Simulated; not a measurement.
**Run report: LaScSi, single-point calculation**

- system: LaScSi (I4/mmm, 24 atoms in the cell)
- method: DFT PBE, scalar-relativistic, plane waves, PAW, no spin polarisation

The structure derives from a Materials Project entry. It belongs to a series of runs on one base structure; here: all 8 sites taken by La. Figures and captions count atoms from 1; the log counts them from 0 in places.

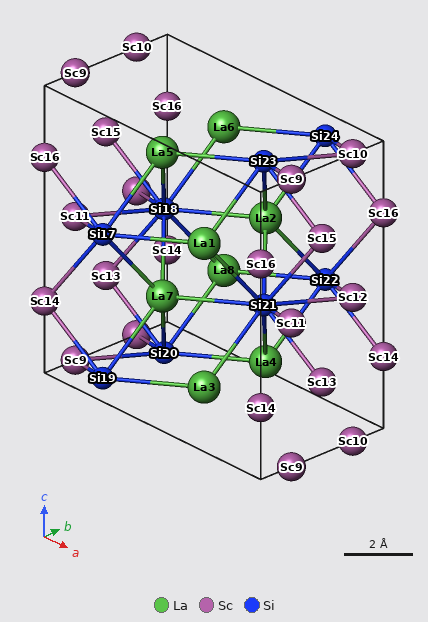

*The input geometry (ball-and-stick view of the cell of the calculation, seen slightly off an axis; atoms are numbered from 1 in the order of the input). An atom can appear more than once, as a periodic image.*

Input:
```yaml
crystal:
  lattice:
    - [2.1705641156, -2.1705641156, -8.0581590498]
    - [-8.6822564625, 0.0, 0.0]
    - [0.0, 8.6822564625, 0.0]
  atoms:
    - { symbol: La, position: [0.6468118928, 0.1617029732, 0.6617029732] }
    - { symbol: La, position: [0.6468118928, 0.6617029732, 0.6617029732] }
    - { symbol: La, position: [0.6468118928, 0.1617029732, 0.1617029732] }
    - { symbol: La, position: [0.6468118928, 0.6617029732, 0.1617029732] }
    - { symbol: La, position: [0.3531881072, 0.3382970268, 0.8382970268] }
    - { symbol: La, position: [0.3531881072, 0.8382970268, 0.8382970268] }
    - { symbol: La, position: [0.3531881072, 0.3382970268, 0.3382970268] }
    - { symbol: La, position: [0.3531881072, 0.8382970268, 0.3382970268] }
    - { symbol: Sc, position: [0.0, 0.25, 0.0] }
    - { symbol: Sc, position: [0.0, 0.75, 0.0] }
    - { symbol: Sc, position: [0.0, 0.25, 0.5] }
    - { symbol: Sc, position: [0.0, 0.75, 0.5] }
    - { symbol: Sc, position: [0.0, 0.5, 0.25] }
    - { symbol: Sc, position: [0.0, 1.0, 0.25] }
    - { symbol: Sc, position: [0.0, 0.5, 0.75] }
    - { symbol: Sc, position: [0.0, 1.0, 0.75] }
    - { symbol: Si, position: [0.2359537606, 0.0589884401, 0.5589884401] }
    - { symbol: Si, position: [0.2359537606, 0.5589884401, 0.5589884401] }
    - { symbol: Si, position: [0.2359537606, 0.0589884401, 0.0589884401] }
    - { symbol: Si, position: [0.2359537606, 0.5589884401, 0.0589884401] }
    - { symbol: Si, position: [0.7640462394, 0.4410115599, 0.4410115599] }
    - { symbol: Si, position: [0.7640462394, 0.9410115599, 0.4410115599] }
    - { symbol: Si, position: [0.7640462394, 0.4410115599, 0.9410115599] }
    - { symbol: Si, position: [0.7640462394, 0.9410115599, 0.9410115599] }
basis:
  ecutwfc: 420
kpoints:
  mp_grid: { grid: [4, 4, 4] }
hamiltonian:
  xc: pbe
scf:
  occupations: { method: gaussian, width: 0.05 }
output:
  forces: true
  stress: true
  eigenvalues: true
```

Hardware: 8 threads of Arm Neoverse V1, 24 GiB of memory available, shared host.

Launched with:
```bash
dft run input.yaml --threads 8 --pin off --max-ram 14336MiB --backend cpu --events-out ev --progress --plain --runs-dir out
```

The program's output:
```
Engine: dft, aarch64-unknown-linux-gnu
Pseudopotentials: kind: paw
Pseudopotential: La, paw, valence charge 11, recommended cutoff 420 eV (normal), La.paw
Pseudopotential: Sc, paw, valence charge 11, recommended cutoff 420 eV (normal), Sc.paw
Pseudopotential: Si, paw, valence charge 4, recommended cutoff 420 eV (normal), Si.paw
Functional definition: PBE
  parameter kappa = 0.804
  parameter beta = 0.06672455060314922
  exchange = pbe_x(kappa = kappa, mu = beta*pi^2/3)
  correlation = pbe_c(beta = beta)
Crystal: 24 atoms, lattice volume = 607.437 Å³
Basis set: ecut = 420 eV, 11885 PW (Γ), exchange–correlation on 120×120×120 points (8 copies of the dense FFT grid, shifted against one another)
Bands: 128, of which v1, the nominal top of the filled ones, is band 104 counted from 1 (103 counted from 0)
Symmetry: 16 space group operations
Space group: I4/mmm (ITA 139), of the structure as read, at distance tolerance 8.5e-5 Å
k-points: 24 of 64
Non-local potential: La, projectors of the file, l = 0: 3, l = 1: 2, l = 2: 2, l = 3: 3
Non-local potential: Sc, projectors of the file, l = 0: 3, l = 1: 2, l = 2: 3, l = 3: 1
Non-local potential: Si, projectors of the file, l = 0: 2, l = 1: 2, l = 2: 2
PAW form: soft (Blöchl's): semilocal exchange-correlation on the pseudo side does not see the compensation charge
PAW one-centre angular grid: La, 590 points (default); XC on 64 Gauss nodes
PAW one-centre angular grid: Sc, 590 points (default); XC on 64 Gauss nodes
PAW one-centre angular grid: Si, 110 points (default); XC on 64 Gauss nodes
Initial density: superposition of atomic densities (neutral atoms: chi_scale 0, normalization atom), corrected by the library's trained network
Initial wavefunctions: pseudopotential atomic-orbital guess
Functional: x = pbe(κ = 0.804, μ = 0.2195149727645171), c = pbe(β = 0.06672455060314922)
SCF iter   1: F=—  HF=-72188.569576 eV  |F-HF|=—  |Δ(HF+E_count)|=         —  Δρ=4.21e-3  dr2=5.10e-1  ethr=1.77e-3  ⟨swp⟩=7.9  Hψ=15439  notcnv=0
preconditioner: auto → Kerker (q_TF=auto, 2.282 Å⁻¹)  [metal: Δε(μ)=0.004 eV  Ē_g=8.573 eV  σ=0.050 eV  W_gap=0.05  n_scr=118 (ndim 8)  ℏωp=17.0 eV  f_vac=0.000  D(μ)=35.31/eV (n_scr^D=340)]
SCF iter   2: F=—  HF=-72188.561859 eV  |F-HF|=—  |Δ(HF+E_count)|=   7.72e-3  Δρ=2.12e-3  dr2=6.11e-2  ethr=2.45e-4  ⟨swp⟩=2.0  Hψ=3793  notcnv=0  defer=266
SCF iter   3: F=—  HF=-72188.557043 eV  |F-HF|=—  |Δ(HF+E_count)|=   4.82e-3  Δρ=6.87e-4  dr2=5.55e-3  ethr=2.94e-5  ⟨swp⟩=2.3  Hψ=4797  notcnv=0  defer=266
SCF iter   4: F=—  HF=-72188.556403 eV  |F-HF|=—  |Δ(HF+E_count)|=   6.39e-4  Δρ=1.24e-4  dr2=1.52e-4  ethr=2.67e-6  ⟨swp⟩=2.0  Hψ=4727  notcnv=0  defer=266
SCF iter   5: F=—  HF=-72188.556410 eV  |F-HF|=—  |Δ(HF+E_count)|=   6.82e-6  Δρ=3.29e-5  dr2=1.02e-5  ethr=7.32e-8  ⟨swp⟩=2.0  Hψ=3537  notcnv=0  defer=266
SCF iter   6: F=—  HF=-72188.555838 eV  |F-HF|=—  |Δ(HF+E_count)|=   5.72e-4  Δρ=7.58e-6  dr2=1.14e-6  ethr=4.91e-9  ⟨swp⟩=2.1  Hψ=4691  notcnv=0  defer=269
SCF iter   7: F=-72188.555838 eV  HF=-72188.555838 eV  |F-HF|=5.28e-8  |Δ(HF+E_count)|=   2.37e-8  Δρ=2.26e-6  dr2=8.60e-8  ethr=4.81e-11  ⟨swp⟩=12.9  Hψ=15985  notcnv=0
SCF 1 converged in 7 iterations: F = -72188.555838 eV  dr2 = 8.60e-8
  greatest PAW one-centre occupation: 0.998 electrons in one spin orbital (limit 2), on the Sc atom at site 15 (counted from 0), in its partial waves of l = 0
SCF converged after 7 iterations
Free energy (F): -72188.555838 eV
Harris-Foulkes:  -72188.555838 eV  (|F-HF|=5.28e-8)
Internal energy: -72188.514094 eV  (E = F + TS)
E sigma→0 (E₀):  -72188.534966 eV
Entropy (-TS):   -0.041744 eV (-1.739 meV/atom)
Fermi energy:    10.185030 eV
--- Per-component energies (eV) ---
  E_band       = -1541.813354
  E_kinetic    = 3943.641499
  E_local      = -10868.896057  (includes V_loc(G=0)·N_el)
  E_nonlocal   = 1626.343521
  E_hartree    = 3899.874786
  E_xc         = -2393.742530
  E_vxc        = -2591.538886  (∫ρ·V_xc dr)
  E_paw        = -55072.866385  (= ΣΔE_a)
  E_vpaw       = -1451.122692  (= ΣTr[D̂ρ^β])
  E_aug_tail   = 0.000123  (compensation charges beyond the density's cutoff)
  E_ewald      = -13322.869051
  E_smearing   = -0.041744  (= −TS)
  E_closure    = -0.000000  (closes the sum)
  Σ components = -72188.555838   (vs F -72188.555838, Δ=0.00e0)
--- Forces (eV/Å), atoms counted from 1 ---
  atom   1  La    -0.00368858     0.00368858    -0.00899488
  atom   2  La    -0.00368858     0.00368858    -0.00899488
  atom   3  La    -0.00368858     0.00368858    -0.00899488
  atom   4  La    -0.00368858     0.00368858    -0.00899488
  atom   5  La     0.00368858    -0.00368858     0.00899488
  atom   6  La     0.00368858    -0.00368858     0.00899488
  atom   7  La     0.00368858    -0.00368858     0.00899488
  atom   8  La     0.00368858    -0.00368858     0.00899488
  atom   9  Sc     0.00000000    -0.00000000     0.00000000
  atom  10  Sc     0.00000000     0.00000000    -0.00000000
  atom  11  Sc     0.00000000    -0.00000000    -0.00000000
  atom  12  Sc     0.00000000     0.00000000    -0.00000000
  atom  13  Sc     0.00000000     0.00000000     0.00000000
  atom  14  Sc     0.00000000     0.00000000    -0.00000000
  atom  15  Sc     0.00000000     0.00000000     0.00000000
  atom  16  Sc     0.00000000     0.00000000    -0.00000000
  atom  17  Si     0.00011586    -0.00011586     0.00203823
  atom  18  Si     0.00011586    -0.00011586     0.00203823
  atom  19  Si     0.00011586    -0.00011586     0.00203823
  atom  20  Si     0.00011586    -0.00011586     0.00203823
  atom  21  Si    -0.00011586     0.00011586    -0.00203823
  atom  22  Si    -0.00011586     0.00011586    -0.00203823
  atom  23  Si    -0.00011586     0.00011586    -0.00203823
  atom  24  Si    -0.00011586     0.00011586    -0.00203823
  max |Σ_I F_I| component: 3.90e-18 eV/Å
--- Stress (GPa, compression-positive) ---
       -0.015440      -0.020264       0.000691
       -0.020264      -0.015440      -0.000691
        0.000691      -0.000691      -0.000351
  P = ⅓ Tr σ = -0.0104 GPa (-0.104 kbar)
--- Band table (eV; the first three rows and the last of 24) ---
  k-point 0: bands = ["-39.3921", "-39.3506", "-39.3506", "-39.3506", "-39.3506", "-39.3501", "-39.3501", "-39.3096", "-22.4038", "-22.3474", "-22.3474", "-22.3472", "-22.3472", "-22.3359", "-22.3353", "-22.3146", "-18.2169", "-18.2043", "-18.1564", "-18.1561", "-18.0340", "-18.0084", "-18.0084", "-18.0058", "-18.0058", "-17.9959", "-17.9959", "-17.9947", "-17.9947", "-17.9885", "-17.9885", "-17.9867", "-17.9867", "-17.9867", "-17.9867", "-17.9425", "-17.8310", "-17.8306", "-17.8009", "-17.7928", "-6.4246", "-6.4246", "-6.4231", "-6.4231", "-6.3987", "-6.3913", "-6.3095", "-6.1345", "-6.1326", "-6.0997", "-6.0955", "-6.0051", "-6.0008", "-5.9889", "-5.9723", "-5.9723", "-5.9708", "-5.9708", "-5.9466", "-5.9466", "-5.9440", "-5.9440", "-5.8643", "-5.8624", "2.1107", "3.1240", "3.1240", "3.2535", "3.2954", "3.3460", "3.7348", "3.7348", "6.6921", "6.7544", "6.7544", "7.3563", "7.4012", "7.4012", "7.4169", "8.1208", "8.1208", "8.1699", "8.2944", "8.5416", "8.6061", "8.6061", "8.7049", "8.8145", "8.8145", "8.8178", "8.8425", "8.8431", "8.9011", "9.0073", "9.0073", "9.3215", "9.3278", "9.3278", "9.6582", "9.6591", "9.8889", "9.9478", "9.9742", "10.2474", "10.2944", "10.2944", "10.4768", "10.5241", "10.5402", "10.5402", "10.5494", "10.6616", "10.7960", "10.7960", "10.8245", "10.8245", "10.9574", "11.0012", "11.0012", "11.3075", "11.3078", "11.5161", "11.5161", "11.5845", "11.5845", "11.7155", "11.7155", "11.8935"]
  k-point 1: bands = ["-39.3890", "-39.3664", "-39.3506", "-39.3505", "-39.3502", "-39.3502", "-39.3348", "-39.3127", "-22.3988", "-22.3663", "-22.3456", "-22.3456", "-22.3376", "-22.3371", "-22.3318", "-22.3162", "-18.2003", "-18.1887", "-18.1458", "-18.1441", "-18.0834", "-18.0784", "-18.0673", "-18.0573", "-18.0304", "-18.0053", "-17.9883", "-17.9869", "-17.9867", "-17.9867", "-17.9702", "-17.9459", "-17.9430", "-17.9327", "-17.9238", "-17.9206", "-17.8452", "-17.8434", "-17.8159", "-17.8085", "-6.4119", "-6.4085", "-6.4042", "-6.3869", "-6.3814", "-6.3808", "-6.3088", "-6.2041", "-6.1199", "-6.1195", "-6.1181", "-6.0320", "-6.0279", "-6.0276", "-5.9715", "-5.9707", "-5.9702", "-5.9527", "-5.9253", "-5.9234", "-5.9234", "-5.9208", "-5.8978", "-5.8695", "2.2416", "2.9521", "3.1465", "3.2385", "3.3563", "3.3923", "3.6628", "3.6667", "6.8186", "6.8588", "6.9445", "7.2438", "7.4597", "7.4822", "7.5666", "7.9532", "8.0419", "8.2194", "8.3347", "8.3960", "8.5983", "8.6321", "8.6568", "8.7892", "8.8117", "8.8515", "8.8737", "8.9249", "8.9725", "9.0150", "9.0332", "9.0623", "9.2850", "9.3778", "9.4285", "9.5315", "9.9134", "10.0906", "10.1394", "10.2067", "10.2379", "10.2966", "10.4317", "10.4672", "10.4759", "10.4764", "10.5331", "10.5957", "10.6071", "10.7209", "10.7944", "10.9003", "10.9007", "11.0505", "11.1385", "11.2119", "11.2381", "11.4115", "11.5301", "11.6465", "11.6514", "11.7307", "11.7850", "11.8421"]
  k-point 2: bands = ["-39.3799", "-39.3799", "-39.3504", "-39.3504", "-39.3503", "-39.3503", "-39.3215", "-39.3215", "-22.3850", "-22.3850", "-22.3416", "-22.3416", "-22.3414", "-22.3414", "-22.3215", "-22.3215", "-18.1532", "-18.1532", "-18.1444", "-18.1444", "-18.1153", "-18.1153", "-18.1095", "-18.1095", "-18.0203", "-18.0203", "-17.9876", "-17.9876", "-17.9867", "-17.9867", "-17.9556", "-17.9556", "-17.8854", "-17.8854", "-17.8793", "-17.8793", "-17.8590", "-17.8590", "-17.8532", "-17.8532", "-6.3868", "-6.3868", "-6.3823", "-6.3823", "-6.3270", "-6.3270", "-6.3183", "-6.3183", "-6.1059", "-6.1059", "-6.0996", "-6.0996", "-6.0810", "-6.0810", "-5.9575", "-5.9575", "-5.9345", "-5.9345", "-5.9315", "-5.9315", "-5.9202", "-5.9202", "-5.8891", "-5.8891", "2.5773", "2.5773", "3.1963", "3.1963", "3.5079", "3.5079", "3.5154", "3.5154", "7.0672", "7.0672", "7.0970", "7.0970", "7.5143", "7.5143", "7.7406", "7.7406", "8.1397", "8.1397", "8.2319", "8.2319", "8.6343", "8.6343", "8.7122", "8.7122", "8.7931", "8.7931", "8.9288", "8.9288", "8.9674", "8.9674", "9.1135", "9.1135", "9.1408", "9.1408", "9.7230", "9.7230", "9.9487", "9.9487", "9.9798", "9.9798", "10.1448", "10.1448", "10.3726", "10.3726", "10.4240", "10.4240", "10.6942", "10.6942", "10.7024", "10.7024", "10.8189", "10.8189", "10.9829", "10.9829", "11.1118", "11.1118", "11.3369", "11.3369", "11.5356", "11.5356", "11.6142", "11.6142", "11.8113", "11.8113"]
  k-point 23: bands = ["-39.3712", "-39.3712", "-39.3712", "-39.3712", "-39.3299", "-39.3299", "-39.3299", "-39.3299", "-22.3701", "-22.3701", "-22.3700", "-22.3700", "-22.3248", "-22.3248", "-22.3247", "-22.3247", "-18.1838", "-18.1838", "-18.1834", "-18.1834", "-18.0235", "-18.0235", "-18.0231", "-18.0231", "-18.0104", "-18.0104", "-18.0104", "-18.0104", "-17.9791", "-17.9791", "-17.9787", "-17.9787", "-17.9647", "-17.9647", "-17.9646", "-17.9646", "-17.8140", "-17.8140", "-17.8136", "-17.8136", "-6.3301", "-6.3301", "-6.3286", "-6.3286", "-6.2673", "-6.2673", "-6.2663", "-6.2663", "-6.2471", "-6.2471", "-6.2403", "-6.2403", "-6.0177", "-6.0177", "-6.0130", "-6.0130", "-5.9349", "-5.9349", "-5.9320", "-5.9320", "-5.8832", "-5.8832", "-5.8830", "-5.8830", "2.8943", "2.8943", "2.9755", "2.9755", "3.4164", "3.4164", "3.4995", "3.4995", "7.0815", "7.0815", "7.2897", "7.2897", "7.8148", "7.8148", "7.8588", "7.8588", "8.1208", "8.1208", "8.1925", "8.1925", "8.1983", "8.1983", "8.2257", "8.2257", "8.6188", "8.6188", "8.7170", "8.7170", "9.0204", "9.0204", "9.3310", "9.3310", "9.4555", "9.4555", "9.4690", "9.4690", "10.0963", "10.0963", "10.1078", "10.1078", "10.3761", "10.3761", "10.3868", "10.3868", "10.3935", "10.3935", "10.6053", "10.6053", "10.7031", "10.7031", "10.9133", "10.9133", "11.1542", "11.1542", "11.2840", "11.2841", "11.4410", "11.4410", "11.4662", "11.4662", "11.5853", "11.5853", "11.6467", "11.6467"]
```

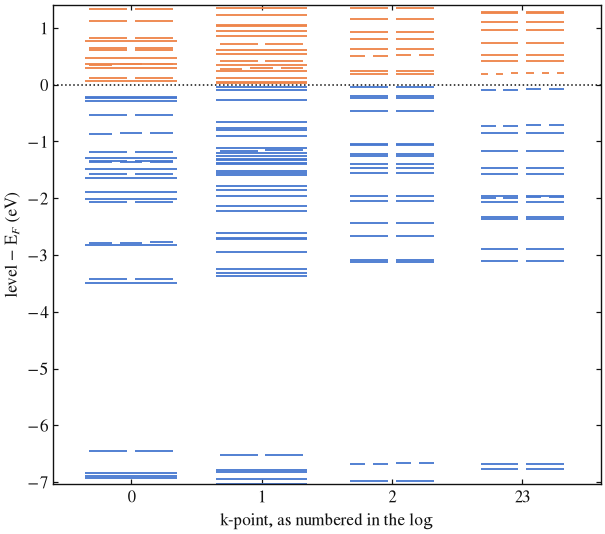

*Kohn–Sham levels near the Fermi level (dotted) at the few k-points that the log prints; levels within 0.02 eV of each other stand side by side.*

The system is metallic on the full mesh.

Summary:

| quantity | value |
| --- | --- |
| outcome | converged |
| space group (tolerance 0.01 Å) | I4/mmm (139) |
| electrons treated | 208 |
| free energy | −72188.5558 eV |
| Fermi energy | 10.185 eV |
| gap on the k-point mesh | none (metallic) |
| pressure | −0.01 GPa |
| largest force (length of the vector) | 0.010 eV/Å |
| wall time | 23 s (CPU time 3 min) |
| peak memory | 4.6 GiB |
